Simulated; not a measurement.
# Collinear magnetic orders of EuAgP, part 2 of 2

A self-consistent run ends on one state, which hangs on the start. Several orders of EuAgP are therefore started and their energies compared.

Plane-wave spin-polarised DFT; first run at PBEsol with U = 4.8 eV on Eu f; each input names its own settings.

So far. Step 2 (Run 1 (ferro ++)): The run ends ferromagnetic, with moments up to 6.91 μB.

In doubt: couplings from runs with rigid moments are approximate, which bears on exchange couplings and what follows from them.

## Step 3: Run 2 (antiferro +−)

Level of this step: PBEsol with U = 4.8 eV on Eu f; plane-wave spin-polarised DFT, collinear, default PAW files, self-consistent single point.

Now an order with opposed moments, at the same cutoff and smearing.

File input.yaml:

```yaml
crystal:
  lattice:
    - [4.395, 0.0, 0.0]
    - [-2.1975, 3.8061816496, 0.0]
    - [0.0, 0.0, 8.057]
  atoms:
    - { symbol: Eu, position: [0.0, 0.0, 0.0], spin: 7.0 }
    - { symbol: Eu, position: [0.0, 0.0, 0.5], spin: -7.0 }
    - { symbol: Ag, position: [0.3333333333, 0.6666666667, 0.75] }
    - { symbol: Ag, position: [0.6666666667, 0.3333333333, 0.25] }
    - { symbol: P, position: [0.3333333333, 0.6666666667, 0.25] }
    - { symbol: P, position: [0.6666666667, 0.3333333333, 0.75] }
magnetization:
  spin_polarized: true
kpoints:
  mp_grid: { grid: [12, 12, 6] }
hamiltonian:
  xc: pbesol
  hubbard:
    sites: [{ species: Eu, l: f, u_eff: 4.8 }]
    projectors: ortho-atomic
scf:
  occupations: { method: fermi_dirac, width: 0.15 }
  lower_state_search: "off"
checkpoint:
  write: ground.run
  compress: false
  write_wavefunctions: false
  write_every: 100000
output:
  write_density: true
  write_potential: true
  elf: true
  volumetric_format: npy
```

On the command line:

```bash
dft run input.yaml --threads 4 --pin off --max-ram 8192MiB --backend cpu --events-out ev --progress --plain --runs-dir out
```

Numbers of over 12 decimals in the logs are rounded to 6 here.

What it wrote:

```text
[...]
Crystal: 6 atoms, lattice volume = 134.779 Å³
Basis set: ecut = 420 eV, 2649 PW (Γ)
Bands: 58, of which v1, the nominal top of the filled ones, is band 41 counted from 1 (40 counted from 0)
Symmetry: 12 space group operations
[...]
k-points: 100 of 864
[...]
Starting moments: Σ|m| = 14 μB on 2 of 6 sites
Starting magnetic order: altermagnet, g-wave, bulk spin-momentum locking; spin-degenerate planes through Γ normal to [0 0 1], [1 -1 0], [1 2 0], [2 1 0] of the run's lattice
[...]
SCF iter   1: F=—  HF=-33856.858596 eV  |F-HF|=—  |Δ(HF+E_count)|=         —  Δρ=2.26e-1 (↑2.26e-1 ↓2.26e-1)  dr2=1.87e1  dr2_m=5.96e1  M=0.000 μB ∫|m|=15.004 μB  β_m=1.00  ethr=3.10e-3  ⟨swp⟩=6.1  Hψ=44599  notcnv=0
[...]
SCF iter  16: F=-33857.724232 eV  HF=-33857.724232 eV  |F-HF|=5.72e-8  |Δ(HF+E_count)|=   4.90e-8  Δρ=4.45e-6 (↑4.45e-6 ↓3.50e-6)  dr2=8.84e-8  dr2_m=6.67e-9  M=-0.000 μB ∫|m|=14.273 μB  ethr=1.22e-10  ⟨swp⟩=17.0  Hψ=63900  notcnv=0
SCF 1, on 58 bands, converged in 16 iterations: F = -33857.724232 eV; the run's SCF on all bands comes behind
[...]
SCF converged after 16 iterations
Magnetization: -0.0000 μB (41.0000 up, 41.0000 down)
Absolute magnetization: 14.2781 μB (∫|ρ↑−ρ↓|, with the PAW one-centre terms)
[...]
Per-site moments (μB) at R_I (Å): [(6.912656, 1.336390), (-6.912664, 1.336390), (3.6622817985423884e-7, 1.046700), (3.662281802175115e-7, 1.046700), (1.8064555577889837e-7, 1.046700), (1.8064555543685427e-7, 1.046700)]
Free energy (F): -33857.724232 eV
[...]
Internal energy: -33857.680406 eV  (E = F + TS)
E sigma→0 (E₀):  -33857.702319 eV
Entropy (-TS):   -0.043826 eV (-7.304 meV/atom)
Fermi energy:    12.317115 eV
[...]
--- Band table (eV; the first three rows and the last of 200) ---
  k-point 0 ↑: bands = [... 37 lower, 11.4231, 11.4997, 12.5367, 12.5825, 12.5825, 13.4196, 13.4653, 14.0035, ... 13 higher]
  k-point 1 ↑: bands = [... 37 lower, 11.4855, 11.4855, 12.4819, 12.4819, 12.7175, 13.4104, 13.6671, 14.0853, ... 13 higher]
  k-point 2 ↑: bands = [... 37 lower, 11.6419, 11.6419, 12.2593, 12.2593, 12.9683, 13.3526, 14.2268, 14.3193, ... 13 higher]
  k-point 99 ↓: bands = [... 37 lower, 10.9133, 10.9663, 11.1452, 11.1452, 13.1448, 13.1448, 15.5724, 15.5724, ... 13 higher]
Bands: 59, of which v1, the nominal top of the filled ones, is band 41 counted from 1 (40 counted from 0)
[...]
SCF iter   3: F=-33857.724232 eV  HF=-33857.724232 eV  |F-HF|=1.18e-8  |Δ(HF+E_count)|=   8.63e-9  Δρ=1.47e-6 (↑1.47e-6 ↓1.26e-6)  dr2=2.32e-8  dr2_m=5.36e-10  M=-0.000 μB ∫|m|=14.273 μB  ethr=6.56e-11  ⟨swp⟩=1.0  Hψ=24596  notcnv=0
SCF 2 converged in 3 iterations: F = -33857.724232 eV  dr2 = 2.32e-8
SCF converged after 19 iterations (16 of them on 58 bands)
Magnetization: -0.0000 μB (41.0000 up, 41.0000 down)
Absolute magnetization: 14.2781 μB (∫|ρ↑−ρ↓|, with the PAW one-centre terms)
[...]
Per-site moments (μB) at R_I (Å): [(6.912660, 1.336390), (-6.912662, 1.336390), (6.07760168548116e-8, 1.046700), (6.077601715731638e-8, 1.046700), (5.073840915995863e-8, 1.046700), (5.07384095983299e-8, 1.046700)]
Free energy (F): -33857.724232 eV
[...]
Internal energy: -33857.680406 eV  (E = F + TS)
E sigma→0 (E₀):  -33857.702319 eV
Entropy (-TS):   -0.043825 eV (-7.304 meV/atom)
Fermi energy:    12.317112 eV
[...]
--- Band table (eV; the first three rows and the last of 200) ---
  k-point 0 ↑: bands = [... 37 lower, 11.4231, 11.4997, 12.5367, 12.5825, 12.5825, 13.4196, 13.4653, 14.0035, ... 14 higher]
  k-point 1 ↑: bands = [... 37 lower, 11.4854, 11.4854, 12.4819, 12.4819, 12.7176, 13.4104, 13.6671, 14.0854, ... 14 higher]
  k-point 2 ↑: bands = [... 37 lower, 11.6419, 11.6419, 12.2593, 12.2593, 12.9683, 13.3526, 14.2267, 14.3193, ... 14 higher]
  k-point 99 ↓: bands = [... 37 lower, 10.9134, 10.9663, 11.1452, 11.1452, 13.1448, 13.1448, 15.5724, 15.5724, ... 14 higher]
Occupation matrices written to <dir>
```

The job ended after 90 s (4 threads of Arm Neoverse V1, shared host; peak memory 1.5 GiB; 5.6 min of CPU time).

Site moment by atom:

```
atom  site moment (μB)
 Eu1              6.91
 Eu2             -6.91
 Ag3              0.00
 Ag4              0.00
  P5              0.00
  P6              0.00
```

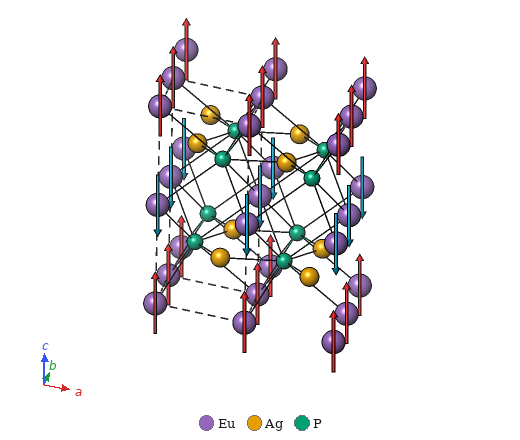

Site moment as arrows, the longest 6.91 μB. Up and down stand for the sign. Arrows give size and sign along the axis of quantisation, drawn up and down the page. The two directions have two colours. Bonds to atoms that aren't drawn are left out. 2×2×1 cells are drawn. Some periodic images of atoms are drawn too.

The run ends antiferromagnetic, with moments up to 6.91 μB, 1.24 meV an atom above the first run in free energy.

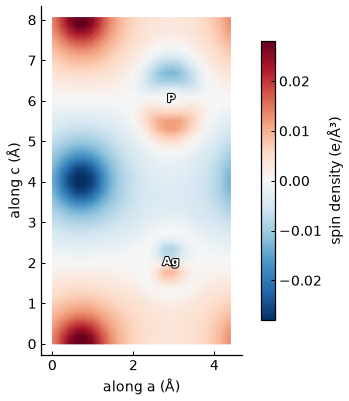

Spin density in the ac plane at fractional y = 0.333, with atoms of Ag and P within 0.2 Å of it.

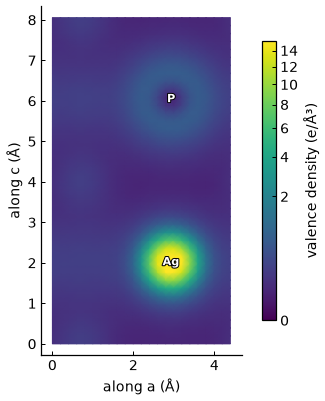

Valence density in the ac plane at fractional y = 0.333, with atoms of Ag and P within 0.2 Å of it. It is the smooth field of the valence electrons, not physical close to the nuclei. The colour scale is stretched toward low values.

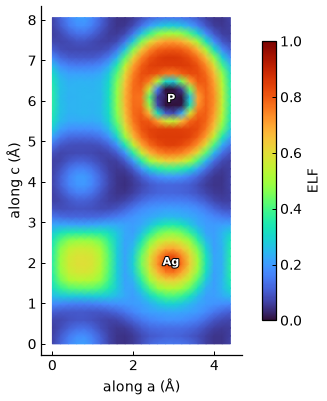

ELF in the ac plane at fractional y = 0.333, with atoms of Ag and P within 0.2 Å of it. It is the smooth field of the valence electrons, not physical close to the nuclei.

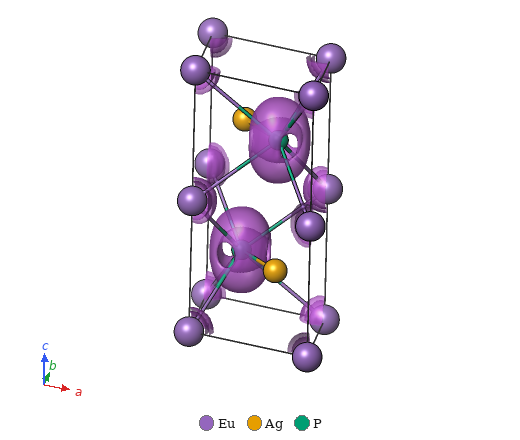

Surface of ELF = 0.78. Bonds to atoms that aren't drawn are left out.

## Step 4: Order 3, typed as antiferro q=(0,1/2,1/2) +−+−

Wavevectors q are in fractions of the reciprocal vectors of the first cell as typed.

The cell is doubled to 12 atoms to hold this order.

input.yaml, the sections that differ from step 3:

```yaml
crystal:
  lattice:
    - [4.395, 0.0, 0.0]
    - [-4.395, 7.6123632992, 0.0]
    - [-2.1975, 3.8061816496, 8.057]
  atoms:
    - { symbol: Eu, position: [0.0, 0.0, 0.0], spin: 7.0 }
    - { symbol: Eu, position: [0.0, 0.5, 0.0], spin: -7.0 }
    - { symbol: Eu, position: [0.0, 0.75, 0.5], spin: 7.0 }
    - { symbol: Eu, position: [0.0, 0.25, 0.5], spin: -7.0 }
    - { symbol: Ag, position: [0.3333333333, 0.9583333334, 0.75] }
    - { symbol: Ag, position: [0.3333333333, 0.4583333333, 0.75] }
    - { symbol: Ag, position: [0.6666666667, 0.0416666666, 0.25] }
    - { symbol: Ag, position: [0.6666666667, 0.5416666666, 0.25] }
    - { symbol: P, position: [0.3333333333, 0.2083333333, 0.25] }
    - { symbol: P, position: [0.3333333333, 0.7083333333, 0.25] }
    - { symbol: P, position: [0.6666666667, 0.7916666666, 0.75] }
    - { symbol: P, position: [0.6666666667, 0.2916666666, 0.75] }
kpoints:
  mp_grid: { grid: [12, 12, 12] }
# magnetization, hamiltonian, scf, checkpoint: as in step 3
# output: removed
```

What it wrote:

```text
band count auto-derived: 118, from the close of a first SCF at 116 (N_el = 164.0; filled up to band 82; 116 by the electrons, moments and atoms)
Engine: dft, aarch64-unknown-linux-gnu
Pseudopotentials: kind: paw
Pseudopotential: Eu, paw, valence charge 17, recommended cutoff 420 eV (normal), Eu.paw
Pseudopotential: Ag, paw, valence charge 19, recommended cutoff 420 eV (normal), Ag.paw
Pseudopotential: P, paw, valence charge 5, recommended cutoff 420 eV (normal), P.paw
Functional definition: PBEsol
  exchange = pbesol_x
  correlation = pbesol_c
[...]
with nothing else changed it takes a maximum of at least 8.38 GiB, with nothing to spare, and 9.22 GiB leaves up to a tenth: --max-ram 9.22GiB where that set the maximum, else more of the term that did, and with no share typed, where 9.22 GiB is over 0.88 of the host's memory or its container's limit, a share of 0.88 or more that holds the maximum too (--max-ram-frac F), where one does; The budget is ten elevenths of [...]
`preliminary scf` is the first of a solve's two SCFs, on fewer bands: with scf.n_extra_bands typed, at a count that the run does not raise, a solve makes one SCF (not on a resume, whose deck is fixed)
```

Run time: 0.88 s. Hardware: 4 threads; peak memory 0.29 GiB.

The program refused the input before any cycle.

The program's message: “Error: memory limit exceeded: the `cold-start seed` phase of `preliminary scf` needs 8.37 GiB against the run's memory maximum of 8.00 GiB; largest carriers: wavefunctions 5.10 GiB, hubbard atomic tab …”

The program's reason: memory limit exceeded: the `cold-start seed` phase of `preliminary scf` needs 8.37 GiB against the run's memory maximum of 8.00 GiB.

## Step 5: Run 4 (antiferro q=(0,1/2,0) +−+−)

A self-consistent run from these starting moments shows which magnetic state they lead to.

This order needs a doubled cell of 12 atoms.

input.yaml, the sections that differ from step 4:

```yaml
crystal:
  lattice:
    - [4.395, 0.0, 0.0]
    - [-4.395, 7.6123632992, 0.0]
    - [0.0, 0.0, 8.057]
  atoms:
    - { symbol: Eu, position: [0.0, 0.0, 0.0], spin: 7.0 }
    - { symbol: Eu, position: [0.0, 0.5, 0.0], spin: -7.0 }
    - { symbol: Eu, position: [0.0, 0.0, 0.5], spin: 7.0 }
    - { symbol: Eu, position: [0.0, 0.5, 0.5], spin: -7.0 }
    - { symbol: Ag, position: [0.3333333333, 0.3333333334, 0.75] }
    - { symbol: Ag, position: [0.3333333333, 0.8333333333, 0.75] }
    - { symbol: Ag, position: [0.6666666667, 0.1666666666, 0.25] }
    - { symbol: Ag, position: [0.6666666667, 0.6666666666, 0.25] }
    - { symbol: P, position: [0.3333333333, 0.3333333334, 0.25] }
    - { symbol: P, position: [0.3333333333, 0.8333333333, 0.25] }
    - { symbol: P, position: [0.6666666667, 0.1666666666, 0.75] }
    - { symbol: P, position: [0.6666666667, 0.6666666666, 0.75] }
kpoints:
  mp_grid: { grid: [12, 6, 6] }
# magnetization, hamiltonian, scf, checkpoint: as in step 4
```

What it wrote:

```text
[...]
Crystal: 12 atoms, lattice volume = 269.558 Å³
Basis set: ecut = 420 eV, 5281 PW (Γ)
Bands: 116, of which v1, the nominal top of the filled ones, is band 82 counted from 1 (81 counted from 0)
Symmetry: 8 space group operations
[...]
k-points: 100 of 432
[...]
Starting moments: Σ|m| = 28 μB on 4 of 12 sites
[...]
k-point 1 ↑: bands = [... 78 lower, 11.4990, 11.5011, 12.4719, 12.4737, 12.5007, 12.7598, 12.7893, 13.4296, ... 32 higher]
  k-point 2 ↑: bands = [... 78 lower, 11.6897, 11.6916, 12.2242, 12.2265, 12.6644, 12.7514, 13.0303, 13.3520, ... 32 higher]
  k-point 99 ↓: bands = [... 78 lower, 11.0933, 11.0933, 11.1432, 11.1432, 13.0103, 13.0103, 13.1421, 13.1421, ... 32 higher]
Occupation matrices written to <dir>
[key lines of the parts left out:]
SCF converged after 20 iterations (17 of them on 116 bands)
Magnetization: -0.0000 μB (82.0000 up, 82.0000 down)
Free energy (F): -67715.446428 eV
Fermi energy:    12.315000 eV
```

The job ended after 5.4 min (4 threads; peak memory 4.9 GiB; 21 min of CPU time).

The run ends antiferromagnetic, with moments up to 6.91 μB, 1.41 meV an atom above the first run in free energy.

## Step 6: The states side by side

Lowest of the starts tried; no proof of the ground state. Ranking, by row:

```
               typed order        final state  order kept  energy over the lowest (meV an atom)  energy (meV a magnetic atom)  largest moment (μB)  net moment (μB a cell)  atoms
                  ferro ++      ferromagnetic         yes                                     0                             0                6.909                   14.02      6
              antiferro +-  antiferromagnetic         yes                                 1.239                         3.717                6.913                       0      6
antiferro q=(0,1/2,0) +-+-  antiferromagnetic         yes                                 1.409                         4.226                 6.91                       0     12
```

## Step 7: Check by the couplings

Couplings from a run on the lowest state (rigid moments), the nearest shells, then any above a tenth of the largest J:

```
 pair  distance (Å)  mean J (meV)  range within the shell (meV)
Eu–Eu          4.03         0.580                             0
Eu–Eu          4.39         0.312                             0
Eu–Eu          5.96        0.0238                             0
Eu–Eu          7.61       -0.0231                             0
Eu–Eu          8.06        0.0213                             0
Eu–Eu          8.61        0.0339                             0
Eu–Eu          8.79        0.0230                             0
Eu–Eu          9.18       0.00111                             0
```

With E = −Σ J e·e over ordered pairs, summed pair by pair out to 11.63 Å, the orders cost (meV a magnetic atom):

```
               typed order  self-consistent  from the couplings
                  ferro ++              0.0                 0.0
              antiferro +-              3.7                 3.8
antiferro q=(0,1/2,0) +-+-              4.2                 3.2
```

## Step 8: Outcome

```
lowest state found                : ferromagnetic (typed ferro ++)
largest site moment in that state : 6.91 μB
net moment a cell in that state   : 14.0 μB
next state                        : antiferromagnetic, 3.72 meV a magnetic atom higher
```

In words: Of the runs that finished, the ferromagnetic state from the start «ferro ++» lies lowest, with moments up to 6.91 μB, 3.7 meV a magnetic atom below the next, an antiferromagnetic state. The moments on Eu change by no more than 1 % between the orders, so they keep their size. The couplings rank the orders otherwise than the self-consistent runs; why was not tested. Not in the ranking, since the run did not finish: «antiferro q=(0,1/2,1/2) +−+−». These are free energies at a smearing of 0.15 eV; extrapolated to zero width the step to the next state is 3.07 meV a magnetic atom.

To bear in mind: Only free energies at a smearing of 0.15 eV are compared; with states at the Fermi level the differences shift at zero width. Only 3 distinct collinear end states were compared; further patterns, canted and longer-period orders are not in the ranking. The cell is a database entry; whether it is the phase that this substance takes at low temperature was not checked, so the results belong to this structure alone. The program's own search for lower states was off in the run that this rests on. The 4f shell is half filled, so it carries no orbital moment to first order.

[Logs and program files are shortened in this print: banners, set-up blocks, solver, clock and traceback lines can be left out without a mark of their own.]

[Logs are printed without paths, hosts, clocks, repeated set-up lines and the standing remarks that a program may print on its own settings, such as how far it seeks lower states.]

[Hosts, paths, dates, database ids (printed as entryN), source tags and the programs' standing remarks are cut or masked in the printed files.]

[Where a cell is said to come from a database of computed structures, the database is the Materials Project.]
